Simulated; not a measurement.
## Geometry relaxation, with input and output: PtHSe$_{2}$ (part 1 of 4)

- system: PtHSe$_{2}$ (slab, 4 atoms in the cell)
- method: DFT PBE+D3(BJ), scalar-relativistic, plane waves, PAW, PAW set soft_1, spin-polarised

The structure derives from an entry of the Crystallography Open Database. The input holds or restrains some coordinates. Forces given for the steps count only the free coordinates. Figures and captions count atoms from 1; the log counts them from 0 in places.

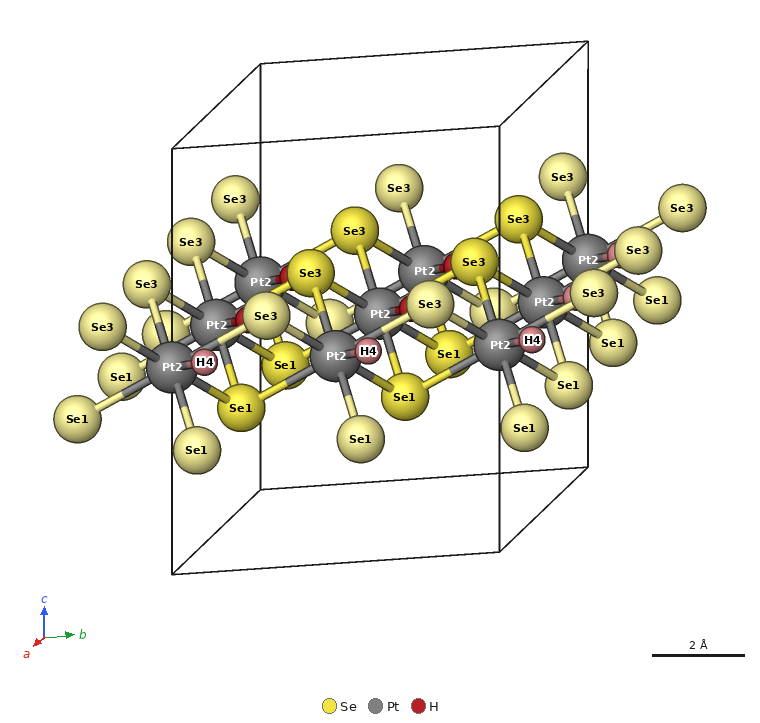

Fig. 1: The structure as given in the input (ball-and-stick view of the 2 × 2 repeat of the cell, with the vacuum cut short, seen slightly off an axis; neighbours outside the cell are drawn fainter; atoms are numbered from 1 in the order of the input). An atom can appear more than once, as a periodic image.

**The input**
```yaml
crystal:
  lattice:
    - [3.7070357995, 0.0, 0.0]
    - [-1.8535178998, 3.210387175, 0.0]
    - [0.0, 0.0, 18.1490807022]
  atoms:
    - { symbol: Se, position: [0.6666666667, 0.3333333333, 0.220396838] }
    - { symbol: Pt, position: [0.0, 0.0, 0.2933779643] }
    - { symbol: Se, position: [0.3333333333, 0.6666666667, 0.3663590907] }
    - { symbol: H, position: [0.5, 1.3333333333, 0.3215824064], spin: 1.0 }
basis:
  ecutwfc: 420
kpoints:
  mp_grid: { grid: [9, 9, 1] }
hamiltonian:
  xc: pbe
  pseudopotentials: { kind: paw, paw: { folder: soft_1 } }
  dispersion: d3bj
scf:
  occupations: { method: gaussian, width: 0.05 }
output:
  forces: true
  eigenvalues: true
  populations: true
magnetization:
  spin_polarized: true
relax:
  adjacent_minimum: "off"
  f_tol: 0.025
  max_steps: 16
  constraints: [{ sites: [0, 1, 2] }, { sites: [3], fix: xy }]
efield:
  axis: 3
  dipole_correction: true
  ramp_width: 0.04
```

Command:
```bash
dft run input.yaml --threads 1 --pin off --max-ram 3072MiB --backend cpu --events-out ev --progress --plain --runs-dir out
```

**What the program printed**
```
Engine: dft, x86_64-unknown-linux-gnu
Pseudopotentials: kind: paw
Pseudopotential: Se, paw, valence charge 16, recommended cutoff 420 eV (normal), [file]
Pseudopotential: Pt, paw, valence charge 18, recommended cutoff 420 eV (normal), [file]
Pseudopotential: H, paw, valence charge 1, recommended cutoff 420 eV (normal), [file]
Functional definition: PBE
  parameter kappa = 0.804
  parameter beta = 0.06672455060314922
  exchange = pbe_x(kappa = kappa, mu = beta*pi^2/3)
  correlation = pbe_c(beta = beta)
Crystal: 4 atoms, lattice volume = 215.993 Å³
Basis set: ecut = 420 eV, 4225 PW (Γ), exchange–correlation on 50×50×250 points (8 copies of the dense FFT grid, shifted against one another)
Bands: 32, of which v1, the nominal top of the filled ones, is band 26 counted from 1 (25 counted from 0)
Symmetry: 1 space group operations
k-points: 41 of 81 (time reversal used)
Non-local potential: Se, projectors of the file, l = 0: 2, l = 1: 2, l = 2: 3, l = 3: 1
Non-local potential: Pt, projectors of the file, l = 0: 3, l = 1: 2, l = 2: 2, l = 3: 1
Non-local potential: H, projectors of the file, l = 0: 2, l = 1: 1
PAW form: soft (Blöchl's): semilocal exchange-correlation on the pseudo side does not see the compensation charge
PAW one-centre angular grid: Se, 590 points (default); XC on 64 Gauss nodes
PAW one-centre angular grid: Pt, 590 points (default); XC on 64 Gauss nodes
PAW one-centre angular grid: H, 110 points (default); XC on 64 Gauss nodes
Initial density: superposition of atomic densities (neutral atoms: chi_scale 0, normalization atom)
Starting moments: Σ|m| = 1 μB on 1 of 4 sites
Initial wavefunctions: pseudopotential atomic-orbital guess
Functional: x = pbe(κ = 0.804, μ = 0.2195149727645171), c = pbe(β = 0.06672455060314922)
SCF iter   1: F=—  HF=-23478.781112 eV  |F-HF|=—  |Δ(HF+E_count)|=         —  Δρ=2.30e-2 (↑1.99e-2 ↓2.30e-2)  dr2=3.82e0  dr2_m=1.85e-1  M=0.286 μB ∫|m|=0.355 μB  β_m=0.30  ethr=3.10e-3  p=0.000 e·Å  D=5.22e-6 V/Å  ΔV_dip=-0.00 eV  dr2_dipole=1.85e-3  V_vac-E_F(+/−)=4.08/4.08 eV  ⟨swp⟩=9.8  Hψ=13229  notcnv=0  defer=5
efield: sawtooth ramp at fractional position 0.7734 (placed from the atoms, in the widest stretch of the axis that holds none; the zero of the levels goes with the place), width 0.0400; the density the first Hamiltonian is built on has a dipole p = 0.000 e·Å; the dipole correction subtracts the counter field D = 5.22e-6 V/Å, which shifts the + side's vacuum level by -0.00 eV against the − side's; the planar-averaged density in the ramp window peaks in size at 8.9e-6 e/Å³
preconditioner: auto → LDOS  [metal: Δε(μ)=0.007 eV  Ē_g=10.173 eV  σ=0.050 eV  W_gap=0.08  n_scr=42 (ndim 8)  ℏωp=12.1 eV  f_vac=0.670  D(μ)=3.24/eV (n_scr^D=8)]
spin=Collinear: LDOS preconditioning applied to the charge; magnetization (m = ρ↑ − ρ↓) channel mixes plain (no charge-response kernel on spin).
SCF iter   2: F=—  HF=-23478.777122 eV  |F-HF|=—  |Δ(HF+E_count)|=   3.99e-3  Δρ=1.82e-2 (↑1.54e-2 ↓1.82e-2)  dr2=2.41e0  dr2_m=1.28e-1  M=0.245 μB ∫|m|=0.292 μB  β_m=0.30  ethr=3.10e-3  p=0.001 e·Å  D=6.61e-4 V/Å  ΔV_dip=-0.01 eV  dr2_dipole=8.76e-4  V_vac-E_F(+/−)=4.07/4.08 eV  ⟨swp⟩=2.5  Hψ=4089  notcnv=0  defer=141  κ⁻¹=1.0e0(r=1)
SCF iter   3: F=—  HF=-23478.543555 eV  |F-HF|=—  |Δ(HF+E_count)|=   2.34e-1  Δρ=9.86e-3 (↑9.86e-3 ↓7.66e-3)  dr2=3.36e-1  dr2_m=9.35e-2  M=0.174 μB ∫|m|=0.214 μB  β_m=0.30  ethr=3.10e-3  p=0.002 e·Å  D=1.53e-3 V/Å  ΔV_dip=-0.03 eV  dr2_dipole=1.77e-4  V_vac-E_F(+/−)=4.02/4.05 eV  ⟨swp⟩=2.3  Hψ=3776  notcnv=0  defer=141  κ⁻¹=4.7e-3(r=2)
SCF iter   4: F=—  HF=-23478.574554 eV  |F-HF|=—  |Δ(HF+E_count)|=   3.10e-2  Δρ=6.81e-3 (↑6.81e-3 ↓6.08e-3)  dr2=1.55e-1  dr2_m=5.72e-2  M=0.152 μB ∫|m|=0.184 μB  β_m=0.30  ethr=6.59e-4  p=0.001 e·Å  D=8.94e-4 V/Å  ΔV_dip=-0.02 eV  dr2_dipole=2.53e-6  V_vac-E_F(+/−)=4.11/4.13 eV  ⟨swp⟩=2.5  Hψ=4094  notcnv=0  defer=137  κ⁻¹=4.6e-3(r=3)
SCF iter   5: F=—  HF=-23478.600582 eV  |F-HF|=—  |Δ(HF+E_count)|=   2.60e-2  Δρ=4.53e-3 (↑4.53e-3 ↓4.52e-3)  dr2=2.00e-2  dr2_m=3.52e-2  M=0.127 μB ∫|m|=0.153 μB  β_m=0.30  ethr=3.04e-4  p=0.000 e·Å  D=1.66e-4 V/Å  ΔV_dip=-0.00 eV  dr2_dipole=1.48e-4  V_vac-E_F(+/−)=4.24/4.25 eV  ⟨swp⟩=2.8  Hψ=3766  notcnv=0  defer=137  κ⁻¹=8.4e-4(r=4)
SCF iter   6: F=—  HF=-23478.629116 eV  |F-HF|=—  |Δ(HF+E_count)|=   2.85e-2  Δρ=3.41e-3 (↑3.34e-3 ↓3.41e-3)  dr2=3.28e-3  dr2_m=2.18e-2  M=0.112 μB ∫|m|=0.132 μB  β_m=0.30  ethr=3.92e-5  p=0.000 e·Å  D=3.36e-4 V/Å  ΔV_dip=-0.01 eV  dr2_dipole=1.79e-4  V_vac-E_F(+/−)=4.31/4.32 eV  ⟨swp⟩=2.7  Hψ=3972  notcnv=0  defer=137  κ⁻¹=3.4e-5(r=5)
SCF iter   7: F=—  HF=-23478.645284 eV  |F-HF|=—  |Δ(HF+E_count)|=   1.62e-2  Δρ=2.78e-3 (↑2.47e-3 ↓2.78e-3)  dr2=1.74e-3  dr2_m=1.34e-2  M=0.101 μB ∫|m|=0.116 μB  β_m=0.52  ethr=6.43e-6  p=0.000 e·Å  D=1.93e-4 V/Å  ΔV_dip=-0.00 eV  dr2_dipole=1.48e-4  V_vac-E_F(+/−)=4.34/4.34 eV  ⟨swp⟩=2.4  Hψ=4089  notcnv=0  defer=139
Mixer restart at iter 7: flushing history
spin-set hold released at iteration 7 (site moments contracting): the magnetisation degrees of freedom join the quasi-Newton model from the next iteration; the mixer history was flushed
SCF iter   8: F=—  HF=-23478.659802 eV  |F-HF|=—  |Δ(HF+E_count)|=   1.45e-2  Δρ=1.77e-3 (↑1.53e-3 ↓1.77e-3)  dr2=1.03e-3  dr2_m=5.30e-3  M=0.085 μB ∫|m|=0.095 μB  β_m=0.55  ethr=3.41e-6  p=0.000 e·Å  D=1.27e-4 V/Å  ΔV_dip=-0.00 eV  dr2_dipole=1.12e-4  V_vac-E_F(+/−)=4.34/4.34 eV  ⟨swp⟩=2.9  Hψ=3951  notcnv=0  defer=137
density mixer auto → msr1: a metal under ldos (density of states about μ 1.05 of a free-electron gas's, 42 screened modes)
SCF iter   9: F=—  HF=-23478.669883 eV  |F-HF|=—  |Δ(HF+E_count)|=   1.01e-2  Δρ=2.32e-4 (↑2.32e-4 ↓1.81e-4)  dr2=2.91e-4  dr2_m=7.10e-5  M=0.045 μB ∫|m|=0.048 μB  β_m=0.68  ethr=2.02e-6  p=-0.000 e·Å  D=-2.16e-4 V/Å  ΔV_dip=0.00 eV  dr2_dipole=5.81e-5  V_vac-E_F(+/−)=4.35/4.35 eV  ⟨swp⟩=3.0  Hψ=4804  notcnv=0  defer=138
SCF iter  10: F=—  HF=-23478.670194 eV  |F-HF|=—  |Δ(HF+E_count)|=   3.10e-4  Δρ=1.38e-4 (↑1.38e-4 ↓1.06e-4)  dr2=1.19e-4  dr2_m=2.48e-5  M=0.035 μB ∫|m|=0.036 μB  β_m=0.84  ethr=5.70e-7  p=-0.001 e·Å  D=-4.70e-4 V/Å  ΔV_dip=0.01 eV  dr2_dipole=2.29e-5  V_vac-E_F(+/−)=4.36/4.35 eV  ⟨swp⟩=2.0  Hψ=3481  notcnv=0  defer=138
SCF iter  11: F=—  HF=-23478.670266 eV  |F-HF|=—  |Δ(HF+E_count)|=   7.19e-5  Δρ=6.93e-5 (↑6.93e-5 ↓5.12e-5)  dr2=1.62e-5  dr2_m=6.28e-6  M=0.019 μB ∫|m|=0.020 μB  β_m=0.92  ethr=2.34e-7  p=-0.001 e·Å  D=-8.35e-4 V/Å  ΔV_dip=0.02 eV  dr2_dipole=3.47e-6  V_vac-E_F(+/−)=4.37/4.35 eV  ⟨swp⟩=2.0  Hψ=3498  notcnv=0  defer=138
SCF iter  12: F=—  HF=-23478.670280 eV  |F-HF|=—  |Δ(HF+E_count)|=   1.41e-5  Δρ=3.81e-5 (↑3.81e-5 ↓3.46e-5)  dr2=2.07e-6  dr2_m=2.36e-6  M=0.012 μB ∫|m|=0.012 μB  β_m=0.96  ethr=3.06e-8  p=-0.001 e·Å  D=-9.75e-4 V/Å  ΔV_dip=0.02 eV  dr2_dipole=2.04e-7  V_vac-E_F(+/−)=4.37/4.35 eV  ⟨swp⟩=13.8  Hψ=13031  notcnv=0
SCF iter  13: F=—  HF=-23478.670286 eV  |F-HF|=—  |Δ(HF+E_count)|=   5.63e-6  Δρ=1.93e-5 (↑1.82e-5 ↓1.93e-5)  dr2=5.86e-7  dr2_m=5.97e-7  M=0.007 μB ∫|m|=0.007 μB  β_m=0.98  ethr=4.05e-9  p=-0.001 e·Å  D=-1.04e-3 V/Å  ΔV_dip=0.02 eV  dr2_dipole=7.58e-9  V_vac-E_F(+/−)=4.37/4.35 eV  ⟨swp⟩=8.0  Hψ=10690  notcnv=0
SCF iter  14: F=—  HF=-23478.670287 eV  |F-HF|=—  |Δ(HF+E_count)|=   1.04e-6  Δρ=1.22e-5 (↑1.18e-5 ↓1.22e-5)  dr2=2.98e-7  dr2_m=2.53e-7  M=0.004 μB ∫|m|=0.005 μB  β_m=0.99  ethr=1.15e-9  p=-0.001 e·Å  D=-1.06e-3 V/Å  ΔV_dip=0.02 eV  dr2_dipole=2.67e-8  V_vac-E_F(+/−)=4.37/4.35 eV  ⟨swp⟩=6.0  Hψ=9679  notcnv=0
SCF iter  15: F=—  HF=-23478.670287 eV  |F-HF|=—  |Δ(HF+E_count)|=   5.86e-7  Δρ=6.96e-6 (↑6.10e-6 ↓6.96e-6)  dr2=1.76e-7  dr2_m=6.62e-8  M=0.002 μB ∫|m|=0.002 μB  β_m=0.99  ethr=5.85e-10  p=-0.001 e·Å  D=-1.06e-3 V/Å  ΔV_dip=0.02 eV  dr2_dipole=3.02e-8  V_vac-E_F(+/−)=4.37/4.35 eV  ⟨swp⟩=5.4  Hψ=8324  notcnv=0
SCF iter  16: F=-23478.670287 eV  HF=-23478.670287 eV  |F-HF|=4.62e-9  |Δ(HF+E_count)|=   2.73e-7  Δρ=2.57e-6 (↑2.01e-6 ↓2.57e-6)  dr2=2.09e-8  dr2_m=5.49e-9  M=0.001 μB ∫|m|=0.001 μB  ethr=3.46e-10  p=-0.001 e·Å  D=-1.05e-3 V/Å  ΔV_dip=0.02 eV  dr2_dipole=5.15e-10  V_vac-E_F(+/−)=4.37/4.35 eV  ⟨swp⟩=6.0  Hψ=7832  notcnv=0
WARN: the starting moments were not kept: the SCF closed with an absolute magnetisation of 6.0e-4 μB, where they sum to 1 μB in size (1 site). That is at most 0.1 of that sum. Measured as dr2_m measures the in/out step, that magnetisation stands 4.6e-8 eV from none, at or under the dr2_threshold of 1.6e-5 eV: it is no larger than a step whose dr2_m would equal this threshold. The system may hold no moment; this SCF shows only that its start led to no more than that. To try another start: raise the starting moments (crystal.atoms[].spin, magnetization.per_species, magnetization.initial_magnetization, or on a non-collinear deck that types none of these the spinor_matrix: blocks that start its atoms; where the total moment is fixed, keep their sum and leave initial_magnetization as it is; typed ones take the place of any that the run laid by itself, positive ones on a crystal's lanthanoids without a Hubbard term where scf.initial_density.shell_occupations: [] is typed) or, if the notice of its spin-set hold's release reads "site moments contracting" or "site moments show no strong build", lengthen the hold (scf.mixing.spin_hold: { on: { confirm: 4 } }). Each may lead to a state that holds a moment. A second SCF, from the converged charge density, with the starting moments and any scf.initial_density.shell_occupations laid on it anew, would have followed, and was not run: the deck does not ask for one (magnetization.retry_lost_moments is false, the default). To let it run, set magnetization.retry_lost_moments: true and run the deck again, where that key's refused combinations let it; where memory then withholds it, that run's warning says so.
SCF 1 converged in 16 iterations: F = -23478.670287 eV  dr2 = 2.09e-8
  greatest PAW one-centre occupation: 1.000 electrons in one spin orbital (limit 2), on the Pt atom at site 1 (counted from 0), in its partial waves of l = 0
relax step   1: F+E_penalty+E_count = -23478.67028747 eV  Δ(F+E_penalty+E_count) = +0.000e0 eV  max|allowed force component| = 1.663e-1 eV/Å  Δτ_max = 0.0000 Å  (16 SCF iters, dr2 threshold 1.56e-5 eV, accepted)
Initial density: handed on by an earlier stage of this run
Starting moments: Σ|m| = 1 μB on 1 of 4 sites; this step starts from the density that it was given
Initial wavefunctions: those handed on with the density
iter 1 solved again at ethr=3.13e-6 eV; its pass at ethr=3.10e-3 eV (dr2=1.59e-3 eV) is discarded
```

Timing: the PBE+D3(BJ) relaxation behind this (4 atoms in its input) took 15 min on one thread of AMD EPYC 7R43 (Zen 3), with a peak memory of 0.8 GiB. The host was shared, so the time is rough. The program was a development build.
